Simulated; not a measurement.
# How KI (Fm-3m) expands on warming

Wanted: α(T), C_P(T) and B(T) of KI in the quasi-harmonic approximation.

What experiment has found for this phase:
- volume expansion coefficient 113.7 1e-6/K near room temperature (given in “Descriptors for thermal expansion in solids”, 2017, arXiv:1701.03966)

Program: an electronic-structure code. Level of theory: DFT LDA, scalar-relativistic, plane waves, PAW. Results are calculated unless marked as measured.

### Step 1. Set-up

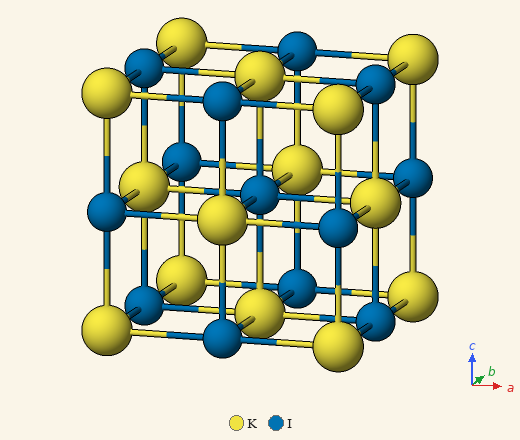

The cell as given, slightly off an axis (potassium yellow, iodine blue). This picture shows the conventional cell, with its axes. Some periodic images of atoms are drawn too.

As a file:

```cif
data_structure
_symmetry_space_group_name_H-M 'Fm-3m'
_symmetry_Int_Tables_number 225
_cell_length_a 7.0655
_cell_length_b 7.0655
_cell_length_c 7.0655
_cell_angle_alpha 90.000
_cell_angle_beta 90.000
_cell_angle_gamma 90.000
_cell_volume 352.73
loop_
_atom_site_label
_atom_site_type_symbol
_atom_site_symmetry_multiplicity
_atom_site_Wyckoff_symbol
_atom_site_fract_x
_atom_site_fract_y
_atom_site_fract_z
_atom_site_occupancy
K1 K 4 a 0.00000 0.00000 0.00000 1
I1 I 4 b 0.50000 0.00000 0.00000 1
```

### Step 2. Probe on a coarse mesh

A cheap single point shows whether the cell is a metal or an insulator and how far it is from rest; that sets the k-mesh and the occupations of what follows.

input.yaml

```yaml
crystal:
  lattice:
    - [0.0, 3.532775, 3.532775]
    - [3.532775, 0.0, 3.532775]
    - [3.532775, 3.532775, 0.0]
  atoms:
    - { symbol: K, position: [0.0, 0.0, 0.0] }
    - { symbol: I, position: [0.5, 0.5, 0.5] }
kpoints:
  mp_grid: { grid: [4, 4, 4] }
hamiltonian:
  xc: lda
scf:
  occupations: { method: gaussian, width: 0.1 }
output:
  forces: true
  stress: true
  eigenvalues: true
```

Started as:

```console
dft run input.yaml --threads 4 --pin off --max-ram 16384MiB --backend cpu --events-out ev --progress --plain --runs-dir out
```

Numbers of over 12 decimals in the logs are rounded to 6 here.

The program printed:

```text
Engine: dft, x86_64-unknown-linux-gnu
Pseudopotentials: kind: paw
Pseudopotential: K, paw, valence charge 9, recommended cutoff 420 eV (normal), K.paw
Pseudopotential: I, paw, valence charge 17, recommended cutoff 420 eV (normal), I.paw
Functional definition: SPW92
  exchange = slater_x
  correlation = pw_c
Crystal: 2 atoms, lattice volume = 88.182 Å³
Basis set: ecut = 420 eV, 1759 PW (Γ)
Bands: 17, of which v1, the nominal top of the filled ones, is band 13 counted from 1 (12 counted from 0)
Symmetry: 48 space group operations
Space group: Fm-3m (ITA 225), of the structure as read, at distance tolerance 4.5e-5 Å
k-points: 8 of 64
Non-local potential: K, projectors of the file, l = 0: 3, l = 1: 2, l = 2: 2
Non-local potential: I, projectors of the file, l = 0: 2, l = 1: 2, l = 2: 2, l = 3: 2
PAW form: soft (Blöchl's): semilocal exchange-correlation on the pseudo side does not see the compensation charge
PAW frozen core: K, regenerated for the run's functional, and the local potential with it (the file was generated under x = pbe(κ = 0.804, μ = 0.219515), c = pbe(β = 0.066725))
PAW frozen core: I, regenerated for the run's functional, and the local potential with it (the file was generated under x = pbe(κ = 0.804, μ = 0.219515), c = pbe(β = 0.066725))
PAW one-centre angular grid: K, 110 points (default); XC on 64 Gauss nodes
PAW one-centre angular grid: I, 590 points (default); XC on 64 Gauss nodes
Initial density: superposition of atomic densities (neutral atoms: chi_scale 0, normalization atom), corrected by the library's trained network
Initial wavefunctions: pseudopotential atomic-orbital guess
Functional: x = slater, c = lda
SCF iter   1: F=—  HF=-8855.058115 eV  |F-HF|=—  |Δ(HF+E_count)|=         —  Δρ=4.31e-3  dr2=7.36e-3  ethr=1.77e-3  ⟨swp⟩=6.4  Hψ=763  notcnv=0
preconditioner: auto → none  [insulator: Δε(μ)=3.589 eV  Ē_g=13.460 eV  σ=0.100 eV  W_gap=1.00  n_scr=14 (ndim 8)  ℏωp=14.8 eV  f_vac=0.139  D(μ)=0.00/eV (n_scr^D=0)  ε∞_Penn≈2.2]
SCF iter   2: F=—  HF=-8855.055427 eV  |F-HF|=—  |Δ(HF+E_count)|=   2.69e-3  Δρ=2.15e-3  dr2=1.72e-3  ethr=2.83e-5  ⟨swp⟩=2.0  Hψ=243  notcnv=0
SCF iter   3: F=—  HF=-8855.055396 eV  |F-HF|=—  |Δ(HF+E_count)|=   3.04e-5  Δρ=6.36e-4  dr2=6.39e-4  ethr=6.60e-6  ⟨swp⟩=2.0  Hψ=240  notcnv=0
SCF iter   4: F=—  HF=-8855.055099 eV  |F-HF|=—  |Δ(HF+E_count)|=   2.98e-4  Δρ=1.40e-4  dr2=2.32e-5  ethr=2.46e-6  ⟨swp⟩=3.0  Hψ=240  notcnv=0
SCF iter   5: F=—  HF=-8855.055087 eV  |F-HF|=—  |Δ(HF+E_count)|=   1.14e-5  Δρ=2.57e-5  dr2=7.38e-7  ethr=8.94e-8  ⟨swp⟩=2.0  Hψ=240  notcnv=0
SCF iter   6: F=-8855.055087 eV  HF=-8855.055087 eV  |F-HF|=4.19e-9  |Δ(HF+E_count)|=   3.68e-7  Δρ=4.17e-6  dr2=8.36e-9  ethr=3.85e-10  ⟨swp⟩=7.2  Hψ=683  notcnv=0
SCF 1 converged in 6 iterations: F = -8855.055087 eV  dr2 = 8.36e-9
  greatest PAW one-centre occupation: 1.000 electrons in one spin orbital (limit 2), on the I atom at site 1 (counted from 0), in its partial waves of l = 2
SCF converged after 6 iterations
Free energy (F): -8855.055087 eV
Harris-Foulkes:  -8855.055087 eV  (|F-HF|=4.19e-9)
Internal energy: -8855.055087 eV  (E = F + TS)
E sigma→0 (E₀):  -8855.055087 eV
Fermi energy:    3.803860 eV
--- Per-component energies (eV) ---
  E_band       = -527.480402
  E_kinetic    = 443.126765
  E_local      = -2837.770024  (includes V_loc(G=0)·N_el)
  E_nonlocal   = -69.792785
  E_hartree    = 1340.208693
  E_xc         = -260.082891
  E_vxc        = -291.967390  (∫ρ·V_xc dr)
  E_paw        = -5403.351261  (= ΣΔE_a)
  E_vpaw       = -451.491452  (= ΣTr[D̂ρ^β])
  E_aug_tail   = 0.000059  (compensation charges beyond the density's cutoff)
  E_ewald      = -2068.432357
  E_core_change = 1.038715  (= ΣΔE_core)
  E_smearing   = -0.000000  (= −TS)
  E_closure    = 0.000000  (closes the sum)
  Σ components = -8855.055087   (vs F -8855.055087, Δ=0.00e0)
--- Forces (eV/Å), atoms counted from 1 ---
  atom   1  K     -0.00000000     0.00000000    -0.00000000
  atom   2  I      0.00000000     0.00000000     0.00000000
  max |Σ_I F_I| component: 4.27e-29 eV/Å
--- Stress (GPa, compression-positive) ---
       -1.306057      -0.000000      -0.000000
       -0.000000      -1.306057      -0.000000
       -0.000000      -0.000000      -1.306057
  P = ⅓ Tr σ = -1.3061 GPa (-13.061 kbar)
--- Band table (eV; the first three rows and the last of 8) ---
  k-point 0: bands = [... 9 lower, -8.6159, 1.9998, 1.9998, 1.9998, 5.6049, 8.3004, 8.3004, 8.3004]
  k-point 1: bands = [... 9 lower, -8.4586, 1.1936, 1.8150, 1.8150, 6.7450, 8.3421, 8.9143, 8.9143]
  k-point 2: bands = [... 9 lower, -8.3140, 0.6162, 1.6482, 1.6482, 7.2494, 9.4415, 9.9806, 9.9806]
  k-point 7: bands = [... 9 lower, -8.4050, 1.2421, 1.2421, 1.3710, 8.2401, 8.2401, 8.3955, 9.9118]
```

Run time: 0.34 s. Hardware: 4 threads of Intel Xeon Platinum 8488C (Sapphire Rapids), shared host; peak memory 0.34 GiB; 0.79 s of CPU time.

A gap read on the k-mesh alone can miss the band edges.

Numbers from this step:

* pressure: -1.306 GPa
* gap on the k-mesh: 3.605 eV
* volume per atom: 44.09 Å³

The start is under -1.3 GPa at this level and looks like an insulator or semiconductor on this mesh.

### Step 3. Relaxation

Phonons are second derivatives about a minimum, so cell and atoms are relaxed first, inside the symmetry of the start.

input.yaml, the sections that differ from step 2:

```yaml
kpoints:
  mp_grid: { grid: [6, 6, 6] }
scf:
  occupations: { method: gaussian, width: 0.02 }
output:
  forces: true
  stress: true
  eigenvalues: true
  write_density: true
  write_potential: true
  elf: true
  volumetric_format: npy
relax:
  adjacent_minimum: "off"
  f_tol: 0.005
  max_steps: 80
  cell: { stress_tol: 0.05 }
# crystal, hamiltonian: as in step 2
```

The program printed:

```text
[...]
Crystal: 2 atoms, lattice volume = 88.182 Å³
Basis set: ecut = 420 eV, 1759 PW (Γ)
Bands: 17, of which v1, the nominal top of the filled ones, is band 13 counted from 1 (12 counted from 0)
Symmetry: 48 space group operations
[...]
k-points: 16 of 216
[...]
SCF iter   1: F=—  HF=-8855.059259 eV  |F-HF|=—  |Δ(HF+E_count)|=         —  Δρ=4.31e-3  dr2=7.75e-3  ethr=1.77e-3  ⟨swp⟩=6.9  Hψ=1633  notcnv=0
[...]
SCF iter   6: F=-8855.056220 eV  HF=-8855.056220 eV  |F-HF|=1.40e-10  |Δ(HF+E_count)|=   1.33e-7  Δρ=2.18e-6  dr2=1.11e-9  ethr=3.85e-10  ⟨swp⟩=10.5  Hψ=2045  notcnv=0
SCF 1 converged in 6 iterations: F = -8855.056220 eV  dr2 = 1.11e-9
[...]
relax step   1: F+E_penalty+E_count = -8855.05622008 eV  Δ(F+E_penalty+E_count) = +0.000e0 eV  max|allowed force component| = 2.999e-29 eV/Å  Δτ_max = 0.0000 Å  P = -1.314 GPa  Ω = 88.182 Å³  (6 SCF iters, dr2 threshold 1.00e-7 eV, accepted)
Crystal: 2 atoms, lattice volume = 84.449 Å³
Basis set: ecut = 420 eV, 1639 PW (Γ)
[...]
iter 1 solved again at ethr=1.13e-5 eV; its pass at ethr=3.10e-3 eV (dr2=2.94e-3 eV) is discarded
[...]
SCF iter   5: F=-8855.082313 eV  HF=-8855.082313 eV  |F-HF|=2.07e-8  |Δ(HF+E_count)|=   5.87e-7  Δρ=8.23e-6  dr2=5.24e-8  ethr=7.69e-10  ⟨swp⟩=8.8  Hψ=2106  notcnv=0
SCF 2 converged in 5 iterations: F = -8855.082313 eV  dr2 = 5.24e-8
relax step   2: F+E_penalty+E_count = -8855.08231257 eV  Δ(F+E_penalty+E_count) = -2.609e-2 eV  max|allowed force component| = 1.729e-29 eV/Å  Δτ_max = 0.0000 Å  P = -0.873 GPa  Ω = 84.449 Å³  energy of the carried Pulay correction = +3.668e-4 eV  (5 SCF iters, dr2 threshold 2.00e-7 eV, accepted)
Crystal: 2 atoms, lattice volume = 77.921 Å³
Basis set: ecut = 420 eV, 1471 PW (Γ)
[...]
SCF iter   5: F=-8855.097018 eV  HF=-8855.097018 eV  |F-HF|=4.22e-8  |Δ(HF+E_count)|=   1.60e-6  Δρ=1.40e-5  dr2=1.40e-7  ethr=7.69e-10  ⟨swp⟩=9.2  Hψ=2190  notcnv=0
SCF 3 converged in 5 iterations: F = -8855.097018 eV  dr2 = 1.40e-7
relax step   3: F+E_penalty+E_count = -8855.09701786 eV  Δ(F+E_penalty+E_count) = -1.471e-2 eV  max|allowed force component| = 1.627e-29 eV/Å  Δτ_max = 0.0000 Å  P = +0.279 GPa  Ω = 77.921 Å³  energy of the carried Pulay correction = +1.048e-3 eV  (5 SCF iters, dr2 threshold 2.00e-7 eV, accepted)
[...]
relax step   4: F+E_penalty+E_count = -8855.09796327 eV  Δ(F+E_penalty+E_count) = -9.454e-4 eV  max|allowed force component| = 2.720e-29 eV/Å  Δτ_max = 0.0000 Å  P = -0.035 GPa  Ω = 79.408 Å³  energy of the carried Pulay correction = +8.882e-4 eV  (5 SCF iters, dr2 threshold 1.95e-7 eV, accepted)
[...]
SCF iter   5: F=-8855.097118 eV  HF=-8855.097118 eV  |F-HF|=1.82e-12  |Δ(HF+E_count)|=  8.55e-11  Δρ=1.19e-7  dr2=5.02e-12  ethr=1.00e-12  ⟨swp⟩=5.2  Hψ=1506  notcnv=0
SCF 5 converged in 5 iterations: F = -8855.097118 eV  dr2 = 5.02e-12
relax step   5: F+E_penalty+E_count = -8855.09711844 eV  Δ(F+E_penalty+E_count) = +8.448e-4 eV  max|allowed force component| = 2.577e-29 eV/Å  Δτ_max = 0.0000 Å  P = -0.038 GPa  Ω = 79.408 Å³  stress off target by 3.84e-2 GPa  SCF on the basis re-selected at this cell (its energy is not comparable with the rows above)  (5 SCF iters)
basis re-selected at this cell: Δ(F+E_penalty+E_count) = +8.448e-4 eV, ΔP = -0.003 GPa vs the last step (what re-selecting the basis moved, of the pressure what is left beyond the Pulay correction that the steps carried, after the strain that the cell walked since its last selection, with what the two solves' SCF thresholds leave and, on support functions, any second-order correction that the steps lacked; it is no m [...]
SCF converged after 5 iterations
Free energy (F): -8855.097118 eV
[...]
Internal energy: -8855.097118 eV  (E = F + TS)
E sigma→0 (E₀):  -8855.097118 eV
Fermi energy:    4.810176 eV
[...]
--- Stress (GPa, compression-positive) ---
       -0.038388      -0.000000      -0.000000
       -0.000000      -0.038388      -0.000000
       -0.000000      -0.000000      -0.038388
  P = ⅓ Tr σ = -0.0384 GPa (-0.384 kbar)
--- Band table (eV; the first three rows and the last of 16) ---
  k-point 0: bands = [... 9 lower, -7.9116, 2.8787, 2.8787, 2.8787, 6.7415, 9.1180, 9.1180, 9.1180]
  k-point 1: bands = [... 9 lower, -7.7683, 2.3414, 2.7541, 2.7541, 7.4447, 9.0654, 9.4424, 9.4424]
  k-point 2: bands = [... 9 lower, -7.5280, 1.5541, 2.5282, 2.5282, 8.1001, 9.9320, 10.2473, 10.2473]
  k-point 15: bands = [... 9 lower, -7.6210, 1.8190, 2.1883, 2.1888, 8.2396, 9.3052, 10.2348, 11.3240]
--- Relaxed structure (4 steps of the walk, 4 accepted, 1 SCFs on fresh bases) ---
  F+E_penalty+E_count = -8855.09711844 eV   max|allowed force component| = 2.577e-29 eV/Å   (the final SCF, on the basis selected at the relaxed cell)
  cell:  # Å, volume = 79.4081 Å³
    - [0, 3.411496, 3.411496]
    - [3.411496, 0, 3.411496]
    - [3.411496, 3.411496, 0]
  atoms:
    - { symbol: K, position: [0, 0, 0] }
    - { symbol: I, position: [0.5, 0.5, 0.5] }
```

Wall time 1.9 s (4 threads); peak memory 0.43 GiB.

Relaxation path:

| step | energy less that of the first step (eV) | largest force component (eV/Å) | pressure (GPa) | volume (Å³) |
| --- | --- | --- | --- | --- |
| 1 | 0.0000 | 0.0000 | -1.31 | 88.18 |
| 2 | -0.0261 | 0.0000 | -0.87 | 84.45 |
| 3 | -0.0408 | 0.0000 | 0.28 | 77.92 |
| 4 | -0.0417 | 0.0000 | -0.04 | 79.41 |
| 5* | -0.0409 | 0.0000 | -0.04 | 79.41 |

Relaxation steps marked * repeat the geometry before them on a plane-wave basis chosen anew for their cell, so energy and pressure can jump there.

Forces are held to the 48 operations that the run works with; a distortion that breaks them can't arise in this run.

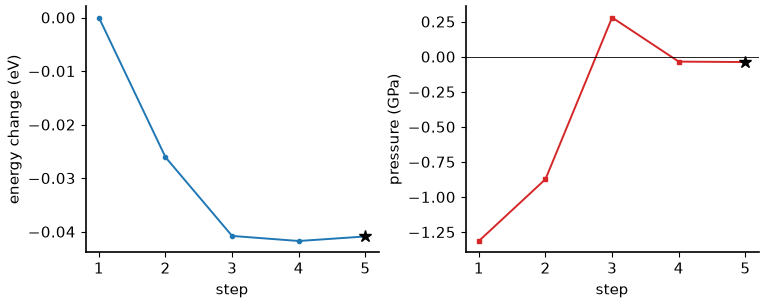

Energy and pressure along the relaxation. Stars mark steps on a basis chosen anew.

| conventional cell, symmetrised | before | after | change |
| --- | --- | --- | --- |
| a (Å) | 7.066 | 6.823 | -3.4 % |
| b (Å) | 7.066 | 6.823 | -3.4 % |
| c (Å) | 7.066 | 6.823 | -3.4 % |
| volume (Å³/atom) | 44.09 | 39.70 | -9.9 % |

Final coordinates:

```xyz
2
Lattice="0.0000 3.4115 3.4115 3.4115 0.0000 3.4115 3.4115 3.4115 0.0000" Properties=species:S:1:pos:R:3 pbc="T T T"
K     0.0000    0.0000    0.0000
I     3.4115    3.4115    3.4115
```

Numbers from this step:

```
pressure          : -0.03839 GPa
gap on the k-mesh : 3.863 eV
volume per atom   : 39.70 Å³
```

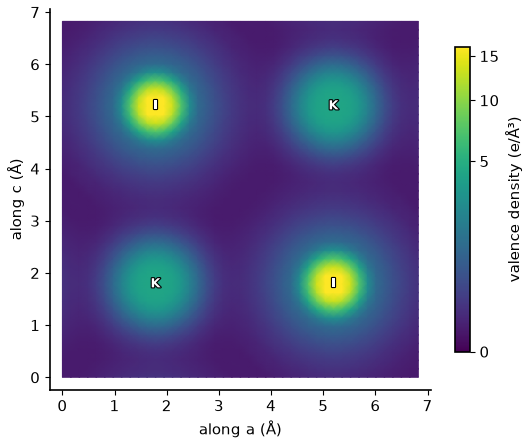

Valence density in the ac plane of the conventional cell at fractional y = 0.000, with atoms of K and I within 0.2 Å of it. It is the smooth field of the valence electrons, not physical close to the nuclei. The map starts off the cell's origin, so that atoms lie inside it. The colour scale is stretched toward low values.

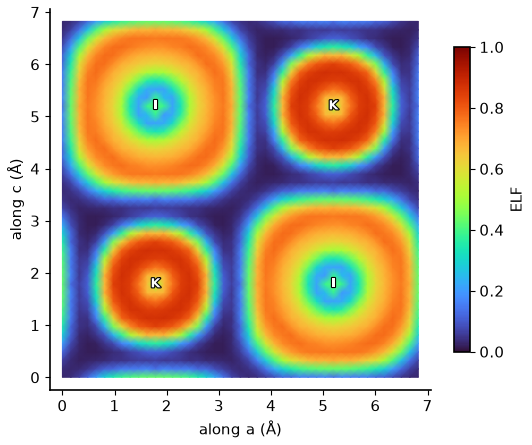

ELF in the ac plane of the conventional cell at fractional y = 0.000, with atoms of K and I within 0.2 Å of it. It is the smooth field of the valence electrons, not physical close to the nuclei. The map starts off the cell's origin, so that atoms lie inside it.

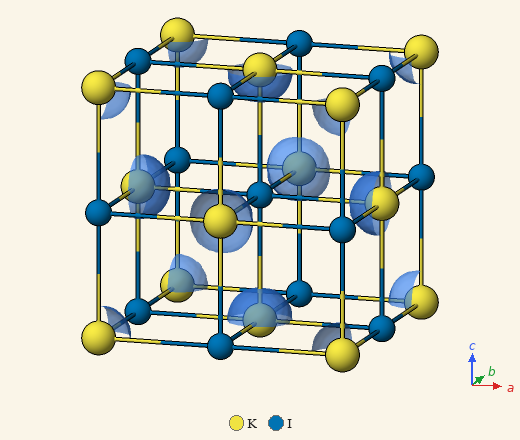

Surface of ELF = 0.8.

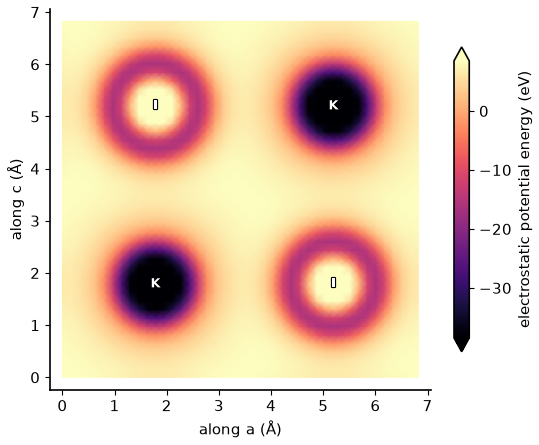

Electrostatic potential energy in the ac plane of the conventional cell at fractional y = 0.000, with atoms of K and I within 0.2 Å of it. With pseudopotentials it is smooth inside the atoms' cores, unlike the true potential. The map starts off the cell's origin, so that atoms lie inside it.

The relaxation ends with a pressure of -0.04 GPa.

(Part 1 of 5 ends here.)

[Logs are printed without paths, hosts, clocks, repeated set-up lines and the standing remarks that a program may print on its own settings, such as how far it seeks lower states.]

[Hosts, paths, dates, database ids (printed as entryN), source tags and the programs' standing remarks are cut or masked in the printed files.]

[A step with changed settings may run another functional than the one named; its input shows which.]
